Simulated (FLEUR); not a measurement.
# E(M) of MnAu

Aim: the energy of MnAu as a function of its total spin moment.

Calculated with FLEUR MaX-R8.1; PBE; all-electron FLAPW, Dirac cores, scalar-relativistic bands.

## (1) The structure

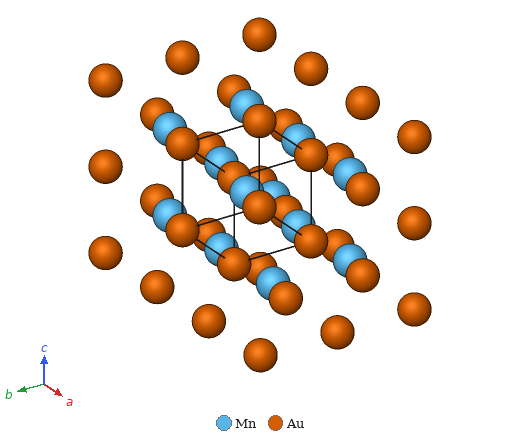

The starting structure, seen from a free direction (manganese blue, gold orange). 3×2×2 cells are drawn. Some periodic images of atoms are drawn too.

Structure file:

```cif
data_structure
_symmetry_space_group_name_H-M 'P 1'
_symmetry_Int_Tables_number 1
_cell_length_a 3.1887
_cell_length_b 3.1887
_cell_length_c 3.3099
_cell_angle_alpha 90.000
_cell_angle_beta 90.000
_cell_angle_gamma 90.000
_cell_volume 33.65
loop_
_atom_site_label
_atom_site_type_symbol
_atom_site_fract_x
_atom_site_fract_y
_atom_site_fract_z
_atom_site_occupancy
Mn1 Mn 0.50000 0.50000 0.50000 1
Au2 Au 0.00000 0.00000 0.00000 1
```

The cell comes from a database of computed structures and need not be the stable phase.

## (2) The free run

The free run tells which range of moments is worth scanning.

inpgen writes inp.xml from crystal.txt; cutoffs, mixing, functional, smearing and local orbitals are then set in the file. The k list default-1 (kpts.xml, not shown) is a Γ-centred 8×8×8 mesh; where the ranks do not divide the number of points, some are split in two of half the weight.

Contents of inp.xml:

```
<?xml version="1.0" encoding="UTF-8" standalone="no"?>
<fleurInput fleurInputVersion="0.39">
   <comment>
      MnAu
   </comment>
   <calculationSetup>
      <cutoffs Kmax="3.6" Gmax="10.8" GmaxXC="10.8" numbands="0"/>
      <scfLoop itmax="90" minDistance="0.00002" maxIterBroyd="15" imix="Anderson" alpha="0.05" precondParam="0.7" spinf="2.0" sdNocoIR="T"/>
      <coreElectrons ctail="T" frcor="F" kcrel="0" coretail_lmax="0"/>
      <xcFunctional name="pbe" relativisticCorrections="F"/>
      <magnetism jspins="2"/>
      <soc l_soc="F" theta="0.0" phi="0.0" spav="F"/>
      <expertModes spex="0" secvar="F"/>
      <geometryOptimization l_f="F" forcealpha="1.0" forcemix="BFGS" epsdisp="0.00001" epsforce="0.00001"/>
      <ldaU l_linMix="F" mixParam="0.05" spinf="1.0"/>
   </calculationSetup>
   <cell>
      <bzIntegration valenceElectrons="32.0" mode="hist" fermiSmearingEnergy="0.0055124">
         <kPointListSelection listName="default-1"/>
         <xi:include xmlns:xi="http://www.w3.org/2001/XInclude" href="kpts.xml"> </xi:include>
      </bzIntegration>
      <xi:include xmlns:xi="http://www.w3.org/2001/XInclude" href="sym.xml"> </xi:include>
      <bulkLattice scale="1.0">
         <bravaisMatrix>
            <row-1>    6.0258169366651346     0.0000000000000000     0.0000000000000000</row-1>
            <row-2>    0.0000000000000000     6.0258169366651346     0.0000000000000000</row-2>
            <row-3>    0.0000000000000000     0.0000000000000000     6.2547345799469296</row-3>
         </bravaisMatrix>
      </bulkLattice>
   </cell>
   <atomSpecies>
      <species name="Manganese 3.501" element="Mn" atomicNumber="25">
         <mtSphere radius="2.58" gridPoints="853" logIncrement="0.014"/>
         <atomicCutoffs lmax="6" lnonsphr="6"/>
         <electronConfig flipSpins="F">
            <coreConfig>(1s1/2) (2s1/2) (2p1/2) (2p3/2)</coreConfig>
            <valenceConfig>(3s1/2) (3p1/2) (3p3/2) (4s1/2) (3d3/2) (3d5/2)</valenceConfig>
            <stateOccupation state="(3d3/2)" spinUp="1.2505" spinDown="0.7495"/>
            <stateOccupation state="(3d5/2)" spinUp="3.0" spinDown="0.0"/>
         </electronConfig>
         <energyParameters s="4" p="4" d="3" f="4"/>
         <lo type="SCLO" l="0" n="3" eDeriv="0"/>
         <lo type="SCLO" l="1" n="3" eDeriv="0"/>
      </species>
      <species name="Gold (Au)" element="Au" atomicNumber="79">
         <mtSphere radius="2.58" gridPoints="853" logIncrement="0.016"/>
         <atomicCutoffs lmax="6" lnonsphr="6"/>
         <electronConfig flipSpins="F">
            <coreConfig>(1s1/2) (2s1/2) (2p1/2) (2p3/2) (3s1/2) (3p1/2) (3p3/2) (4s1/2) (3d3/2) (3d5/2) (4p1/2) (4p3/2) (5s1/2) (4d3/2) (4d5/2) (4f5/2) (4f7/2)</coreConfig>
            <valenceConfig>(5p1/2) (5p3/2) (6s1/2) (5d3/2) (5d5/2)</valenceConfig>
            <stateOccupation state="(6s1/2)" spinUp="0.500000" spinDown="0.500000"/>
         </electronConfig>
         <energyParameters s="6" p="6" d="5" f="5"/>
         <lo type="SCLO" l="1" n="5" eDeriv="0"/>
      </species>
   </atomSpecies>
   <atomGroups>
      <atomGroup species="Manganese 3.501">
         <relPos label="                   1">1.000/2.000 1.000/2.000 1.000/2.000</relPos>
         <force calculate="T" relaxXYZ="TTT"/>
      </atomGroup>
      <atomGroup species="Gold (Au)">
         <relPos label="                   2">.0000000000 .0000000000 .0000000000</relPos>
         <force calculate="T" relaxXYZ="TTT"/>
      </atomGroup>
   </atomGroups>
   <output dos="F" band="F" slice="F">
      <bandDOS minEnergy="-.5*Htr" maxEnergy="0.5*Htr" sigma="0.015" storeEVData="T"/>
      <plotting iplot="0" polar="F">
         <plot TwoD="T" vec1="  1.0  0.0  0.0" vec2="  0.0  1.0  0.0" vec3="  0.0  0.0  1.0" zero="  0.0  0.0  0.0" file="plot"/>
      </plotting>
      <moessbauerParams electricFieldGradient="F" isomerShift="F" coreHyperfine="F" valenceHyperfine="F"/>
   </output>
</fleurInput>
```

Contents of crystal.txt:

```
MnAu
&input film=F cartesian=F /
3.18872500000  0.00000000000  0.00000000000
0.00000000000  3.18872500000  0.00000000000
0.00000000000  0.00000000000  3.30986300000
1.8897261246
1.0 1.0 1.0

2
25 0.50000000000  0.50000000000  0.50000000000 : 3.501
79 0.00000000000  0.00000000000  0.00000000000

&kpt div1=8 div2=8 div3=8 gamma=T /
```

Command:

```
$ OMP_NUM_THREADS=1 inpgen -f crystal.txt > inpgen.log  # inp.xml is then edited as shown
$ OMP_NUM_THREADS=1 mpirun -n 4 fleur_MPI > fleur.log
```

What it wrote:

```text
Welcome to FLEUR        (www.flapw.de)
      MaX-Release 8.1          (www.max-centre.eu)

 ========== k-point set info ==========
 Selected k-point list: default-1
 k-point list type: mesh
 0 x 0 x 0
 Number of k points: 76

 ------------Calculation Setup---------------------------
 Number of MPI-tasks      :            4
 Number of PE/node        :            4
 Number of OMP-threads    :            1
 k-points in parallel     :            4
 pe's per k-point         :            1
 No of k-point loops      :           19
 Eigenvalue solver        :       lapack
 Number of basis functions:          199
 Approximate size of matrices (H+S) per k-point:         0.001 GB
 --------------------------------------------------------
 Iteration:     1   Distance:      24.47631316 me/bohr^3
 Iteration:     2   Distance:      17.65948926 me/bohr^3
 Iteration:     3   Distance:       9.65139388 me/bohr^3
 Iteration:     4   Distance:       7.56679506 me/bohr^3
 Iteration:     5   Distance:       5.64057084 me/bohr^3
 Iteration:     6   Distance:       5.53033428 me/bohr^3
 Iteration:     7   Distance:       2.16877108 me/bohr^3
 Iteration:     8   Distance:       1.44771979 me/bohr^3
 Iteration:     9   Distance:       0.76544148 me/bohr^3
 Iteration:    10   Distance:       0.51933054 me/bohr^3
 Iteration:    11   Distance:       0.05711301 me/bohr^3
 Iteration:    12   Distance:       0.08302054 me/bohr^3
 Iteration:    13   Distance:       0.00778569 me/bohr^3
 Iteration:    14   Distance:       0.00632929 me/bohr^3
 Iteration:    15   Distance:       0.00107174 me/bohr^3
 Iteration:    16   Distance:       0.00102723 me/bohr^3
 Iteration:    17   Distance:       0.00059357 me/bohr^3
 Iteration:    18   Distance:       0.00032096 me/bohr^3
 Iteration:    19   Distance:       0.00013483 me/bohr^3
 Iteration:    20   Distance:       0.00006821 me/bohr^3
 Iteration:    21   Distance:       0.00005145 me/bohr^3
 Iteration:    22   Distance:       0.00000484 me/bohr^3

 ********************************************************************
 Run finished successfully
 Stop message:
   all done
 ********************************************************************

--- out.xml (last complete iteration) ---
<iteration numberForCurrentRun="   22" overallNumber="   22">
         [... left out ...]
         <bandgap value="0.0072230955" units="eV"/>
         <sumValenceSingleParticleEnergies value="-21.0610763038" units="Htr"/>
         <FermiEnergy value="0.3318512207" units="Htr"/>
         <valenceDensity>
            <mtCharges spin="1">
               <mtCharge atomType="1" total="8.9970336" s="1.2106610" p="3.2061113" d="4.5553319" f="0.0182498"/>
               <mtCharge atomType="2" total="7.9033201" s="0.3050035" p="3.1765622" d="4.4014539" f="0.0156994"/>
            </mtCharges>
            <mtCharges spin="2">
               <mtCharge atomType="1" total="5.0042389" s="1.1802919" p="3.1875316" d="0.6128050" f="0.0172947"/>
               <mtCharge atomType="2" total="7.8304567" s="0.3575279" p="3.2035711" d="4.2614238" f="0.0062252"/>
            </mtCharges>
            <spinDependentCharge spin="1" total="18.0504735" interstitial="1.1501199" mtSpheres="16.9003536"/>
            <spinDependentCharge spin="2" total="13.9495265" interstitial="1.1148310" mtSpheres="12.8346955"/>
            <totalCharge value="32.0000000000"/>
         </valenceDensity>
         [... left out ...]
         <allElectronCharges>
            <spinDependentCharge spin="1" total="54.0504735" interstitial="1.1503188" mtSpheres="52.9001547"/>
            <spinDependentCharge spin="2" total="49.9495265" interstitial="1.1150317" mtSpheres="48.8344948"/>
            <totalCharge value="103.9999999866"/>
         </allElectronCharges>
         <magneticMomentsInMTSpheres units="muBohr">
            <globalMagMoment atomType="1" vec="0.00000   0.00000   3.99279"/>
            <localMagMoment atomType="1" vec="0.00000   0.00000   3.99279"/>
            <globalMagMoment atomType="2" vec="0.00000   0.00000   0.07287"/>
            <localMagMoment atomType="2" vec="0.00000   0.00000   0.07287"/>
         </magneticMomentsInMTSpheres>
         <moessbauerParams unitsHFF="kG" unitsIS="e/bohr^3" unitsEFG="Htr/bohr^2">
         </moessbauerParams>
         <totalEnergy value="   -20206.5777494024" units="Htr">
            <sumOfEigenvalues value="   -12388.4951506994">
               <coreElectrons value="-12367.4340743956"/>
               <valenceElectrons value="-21.0610763038"/>
            </sumOfEigenvalues>
            <densityCoulombPotentialIntegral value="-34903.9647522526"/>
            <densityEffectivePotentialIntegral value="-35450.2474616127"/>
            <chargeDenXCDenIntegral value="-417.8640861290"/>
            <FockExchangeEnergyValence value="0.0000000000"/>
            <FockExchangeEnergyCore value="0.0000000000"/>
            <atomTypeDependentContributions atomType="1">
               <electronNucleiInteractionDifferentMTs value="1381.5849010971"/>
               <MadelungTerm value="-9.0267290102"/>
            </atomTypeDependentContributions>
            <atomTypeDependentContributions atomType="2">
               <electronNucleiInteractionDifferentMTs value="23975.3009754189"/>
               <MadelungTerm value="-32.5709925341"/>
            </atomTypeDependentContributions>
            <tkbTimesEntropy value="0.0035090536"/>
            <freeEnergy value="-20206.5812584560"/>
            <extrapolationTo0K value="-20206.5795039292"/>
         </totalEnergy>
         <densityConvergence units="me/bohr^3">
            <chargeDensity spin="1" distance="0.0000032156"/>
            <chargeDensity spin="2" distance="0.0000033653"/>
            <overallChargeDensity distance="0.0000044639"/>
            <spinDensity distance="0.0000048378"/>
         </densityConvergence>
      </iteration>
```

Run time: 9.9 s. Hardware: 4 MPI ranks of AMD EPYC 9R45, shared host; peak memory 0.22 GiB; 39 s of CPU time.

Spin moment in the muffin-tin sphere by atom:

| atom | spin moment in the muffin-tin sphere (μB) |
| --- | --- |
| Mn1 | 3.99 |
| Au2 | 0.07 |

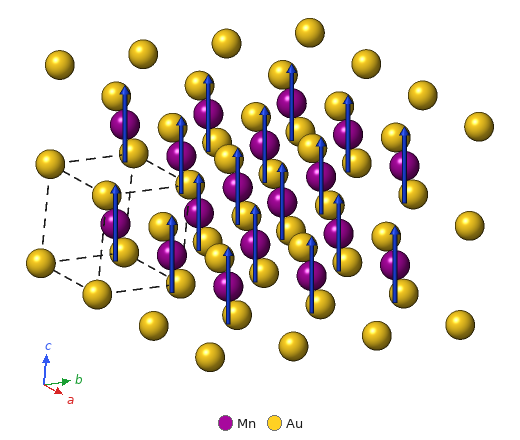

Spin moment in the muffin-tin sphere as arrows, the longest 3.99 μB. Up and down stand for the sign. Arrows give size and sign along the axis of quantisation, drawn up and down the page. 3×3×2 cells are drawn. Some periodic images of atoms are drawn too.

Numbers from this step:

```
free energy                                                       : -549849.0873 eV
program's band gap on this mesh (in a metal only a level spacing) : 0.007223 eV
magnetization                                                     : 4.101 μB
final state                                                       : ferromagnetic
```

After 22 cycles the largest moment stands at 3.99 μB.

## (3) No spin polarisation

Changes to inp.xml since step 2:

```diff
@@ -10,3 +10,3 @@
       <xcFunctional name="pbe" relativisticCorrections="F"/>
-      <magnetism jspins="2"/>
+      <magnetism jspins="1"/>
       <soc l_soc="F" theta="0.0" phi="0.0" spav="F"/>
@@ -31,3 +31,3 @@
    <atomSpecies>
-      <species name="Manganese 3.501" element="Mn" atomicNumber="25">
+      <species name="Manganese (Mn)" element="Mn" atomicNumber="25">
          <mtSphere radius="2.58" gridPoints="853" logIncrement="0.014"/>
@@ -37,4 +37,4 @@
             <valenceConfig>(3s1/2) (3p1/2) (3p3/2) (4s1/2) (3d3/2) (3d5/2)</valenceConfig>
-            <stateOccupation state="(3d3/2)" spinUp="1.2505" spinDown="0.7495"/>
-            <stateOccupation state="(3d5/2)" spinUp="3.0" spinDown="0.0"/>
+            <stateOccupation state="(3d3/2)" spinUp="1.000000" spinDown="1.000000"/>
+            <stateOccupation state="(3d5/2)" spinUp="1.500000" spinDown="1.500000"/>
          </electronConfig>
@@ -57,3 +57,3 @@
    <atomGroups>
-      <atomGroup species="Manganese 3.501">
+      <atomGroup species="Manganese (Mn)">
          <relPos label="                   1">1.000/2.000 1.000/2.000 1.000/2.000</relPos>
```

Changes to crystal.txt since step 2:

```diff
@@ -9,3 +9,3 @@
 2
-25 0.50000000000  0.50000000000  0.50000000000 : 3.501
+25 0.50000000000  0.50000000000  0.50000000000
 79 0.00000000000  0.00000000000  0.00000000000
```

What it wrote:

```text
[banner, memory and clock lines left out]
Welcome to FLEUR        (www.flapw.de)
      MaX-Release 8.1          (www.max-centre.eu)

 ========== k-point set info ==========
 Selected k-point list: default-1
 k-point list type: mesh
 0 x 0 x 0
 Number of k points: 76

 [... set-up left out ...]
 Iteration:     1   Distance:      43.61626365 me/bohr^3
 Iteration:     2   Distance:      19.22735785 me/bohr^3
 Iteration:     3   Distance:      13.27753131 me/bohr^3
 Iteration:     4   Distance:      10.15356848 me/bohr^3
 Iteration:     5   Distance:       4.93793318 me/bohr^3
 Iteration:     6   Distance:       4.51333518 me/bohr^3
 Iteration:     7   Distance:       3.24524451 me/bohr^3
 Iteration:     8   Distance:       2.40524911 me/bohr^3
[... lines left out ...]
 Iteration:    18   Distance:       0.00056725 me/bohr^3
 Iteration:    19   Distance:       0.00025817 me/bohr^3
 Iteration:    20   Distance:       0.00023686 me/bohr^3
 Iteration:    21   Distance:       0.00005047 me/bohr^3
 Iteration:    22   Distance:       0.00002246 me/bohr^3
 Iteration:    23   Distance:       0.00001874 me/bohr^3

 ********************************************************************
 Run finished successfully
 Stop message:
   all done
 ********************************************************************

--- out.xml (last complete iteration) ---
<iteration numberForCurrentRun="   23" overallNumber="   23">
         [... left out ...]
         <bandgap value="0.0132113405" units="eV"/>
         <sumValenceSingleParticleEnergies value="-21.2050581900" units="Htr"/>
         <FermiEnergy value="0.3035145057" units="Htr"/>
         [... left out ...]
         <totalEnergy value="   -20206.5115853132" units="Htr">
            <sumOfEigenvalues value="   -12389.7400446956">
               <coreElectrons value="-12368.5349865056"/>
               <valenceElectrons value="-21.2050581900"/>
            </sumOfEigenvalues>
         [... left out ...]
            <freeEnergy value="-20206.5257238031"/>
            <extrapolationTo0K value="-20206.5186545581"/>
         </totalEnergy>
         <densityConvergence units="me/bohr^3">
            <chargeDensity spin="1" distance="0.0000187425"/>
         </densityConvergence>
      </iteration>
```

Run time: 6.8 s. Hardware: 4 MPI ranks; peak memory 0.19 GiB; 26 s of CPU time.

This step gave:

* free energy: -549847.5762 eV
* program's band gap on this mesh (in a metal only a level spacing): 0.01321 eV
* final state: non-magnetic (no spin polarisation)

Its energy lies +1511.2 meV a cell from the free run's.

## (4) Moment fixed at 3.691 μB

Two Fermi energies hold the total moment; the run starts from the free run's density.

Changes to inp.xml since step 3:

```diff
@@ -10,3 +10,3 @@
       <xcFunctional name="pbe" relativisticCorrections="F"/>
-      <magnetism jspins="1"/>
+      <magnetism jspins="2" fixed_moment="3.691"/>
       <soc l_soc="F" theta="0.0" phi="0.0" spav="F"/>
@@ -31,3 +31,3 @@
    <atomSpecies>
-      <species name="Manganese (Mn)" element="Mn" atomicNumber="25">
+      <species name="Manganese 3.501" element="Mn" atomicNumber="25">
          <mtSphere radius="2.58" gridPoints="853" logIncrement="0.014"/>
@@ -37,4 +37,4 @@
             <valenceConfig>(3s1/2) (3p1/2) (3p3/2) (4s1/2) (3d3/2) (3d5/2)</valenceConfig>
-            <stateOccupation state="(3d3/2)" spinUp="1.000000" spinDown="1.000000"/>
-            <stateOccupation state="(3d5/2)" spinUp="1.500000" spinDown="1.500000"/>
+            <stateOccupation state="(3d3/2)" spinUp="1.2505" spinDown="0.7495"/>
+            <stateOccupation state="(3d5/2)" spinUp="3.0" spinDown="0.0"/>
          </electronConfig>
@@ -57,3 +57,3 @@
    <atomGroups>
-      <atomGroup species="Manganese (Mn)">
+      <atomGroup species="Manganese 3.501">
          <relPos label="                   1">1.000/2.000 1.000/2.000 1.000/2.000</relPos>
```

Command:

```
$ OMP_NUM_THREADS=1 mpirun -n 4 fleur_MPI > fleur.log
```

What it wrote:

```text
[banner, memory and clock lines left out]
Welcome to FLEUR        (www.flapw.de)
      MaX-Release 8.1          (www.max-centre.eu)

 ========== k-point set info ==========
 Selected k-point list: default-1
 k-point list type: mesh
 0 x 0 x 0
 Number of k points: 76

 [... set-up left out ...]
 Iteration:     1   Distance:       4.05592320 me/bohr^3
 Iteration:     2   Distance:       3.88066751 me/bohr^3
 Iteration:     3   Distance:       1.24349807 me/bohr^3
 Iteration:     4   Distance:       0.26024970 me/bohr^3
 Iteration:     5   Distance:       0.26738291 me/bohr^3
 Iteration:     6   Distance:       0.11563278 me/bohr^3
 Iteration:     7   Distance:       0.02826595 me/bohr^3
 Iteration:     8   Distance:       0.02683531 me/bohr^3
 Iteration:     9   Distance:       0.00549649 me/bohr^3
 Iteration:    10   Distance:       0.00597483 me/bohr^3
 Iteration:    11   Distance:       0.00171401 me/bohr^3
 Iteration:    12   Distance:       0.00025602 me/bohr^3
 Iteration:    13   Distance:       0.00020842 me/bohr^3
 Iteration:    14   Distance:       0.00001293 me/bohr^3

 ********************************************************************
 Run finished successfully
 Stop message:
   all done
 ********************************************************************

--- out.xml (last complete iteration) ---
<iteration numberForCurrentRun="   14" overallNumber="   36">
         [... left out ...]
         <bandgap value="0.0633862135" units="eV"/>
         <sumValenceSingleParticleEnergies value="-10.4090412189" units="Htr"/>
         <bandgap value="0.0185263128" units="eV"/>
         <sumValenceSingleParticleEnergies value="-21.0581472500" units="Htr"/>
         <FermiEnergy value="0.3361083669" units="Htr"/>
         <FixedTotalMoment fermiEnergyUp="0.3095646300" fermiEnergyDown="0.3361083669" units="Htr"/>
         [... left out ...]
         <magneticMomentsInMTSpheres units="muBohr">
            <globalMagMoment atomType="1" vec="0.00000   0.00000   3.72703"/>
            <globalMagMoment atomType="2" vec="0.00000   0.00000  -0.00547"/>
         </magneticMomentsInMTSpheres>
         [... left out ...]
         <totalEnergy value="   -20206.5743968198" units="Htr">
            <sumOfEigenvalues value="   -12388.6319163636">
               <coreElectrons value="-12367.5737691137"/>
               <valenceElectrons value="-21.0581472500"/>
            </sumOfEigenvalues>
         [... left out ...]
            <freeEnergy value="-20206.5786162532"/>
            <extrapolationTo0K value="-20206.5765065365"/>
         </totalEnergy>
         <densityConvergence units="me/bohr^3">
            <chargeDensity spin="1" distance="0.0000043697"/>
            <chargeDensity spin="2" distance="0.0000116236"/>
            <overallChargeDensity distance="0.0000118834"/>
            <spinDensity distance="0.0000129301"/>
         </densityConvergence>
      </iteration>
```

It took 6.8 s on 4 MPI ranks; peak memory 0.22 GiB; 26 s of CPU time.

This step gave:

```yaml
magnetization: 3.691 μB
```

Its energy lies +71.9 meV a cell from the free run's.

(Part 1 of 2 ends here.)

[Logs and program files are shortened in this print: banners, set-up blocks, solver, clock and traceback lines can be left out without a mark of their own.]

[Logs are printed without paths, hosts, clocks, repeated set-up lines and the standing remarks that a program may print on its own settings, such as how far it seeks lower states.]

[Hosts, paths, dates, database ids (printed as entryN), source tags and the programs' standing remarks are cut or masked in the printed files.]

[Where a cell is said to come from a database of computed structures, the database is the Materials Project.]
